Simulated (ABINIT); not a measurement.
# The band structure of RbH

RbH, cubic, space group Fm3̄m (No. 225); a = 6.037 Å. The plot shows bands calculated in ABINIT with the LDA functional (a plane-wave cutoff of 844 eV). Dots are the computed points. Zero is the top of the valence band.

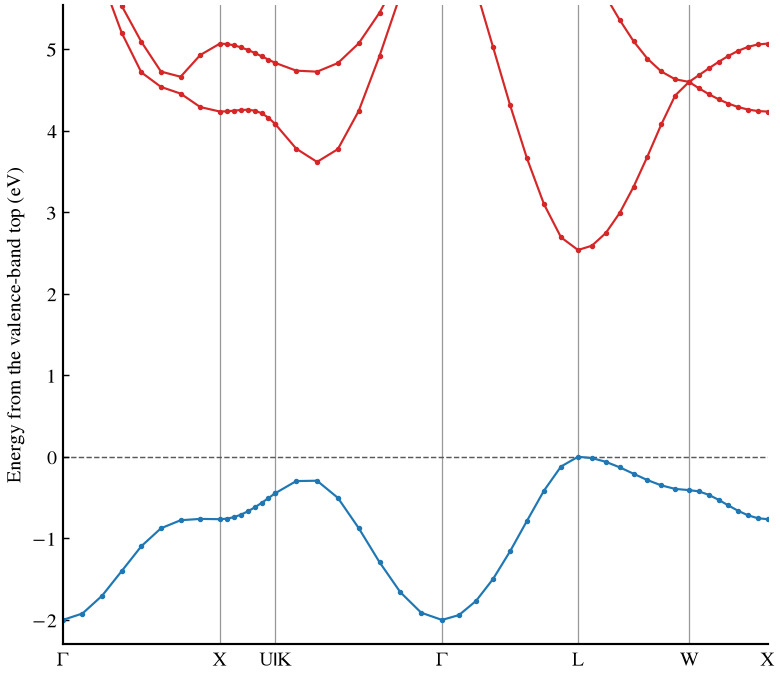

## Read from the plot

1. Where on the path is the highest filled state?
2. Where is the bottom of the conduction band?
3. Is the gap on this path direct, and how large is it?

## Answers

1. At L.
2. At L.
3. Direct, 2.54 eV.

Gaps from LDA tend to fall short of measured ones, often by a third or more.

Measured cost of this study's runs, whether or not they are used above (ABINIT, LDA, RbH, 2 atoms, cutoff 31 Ha), all on 4 MPI ranks of Arm Neoverse V1, shared host:

| run | k-mesh | wall time |
| --- | --- | --- |
| SCF | 6×6×6 | 7.3 s |
| bands | – | 12 s |

Each time is that of one step. Some steps read the files of earlier runs, which need not all be listed here.
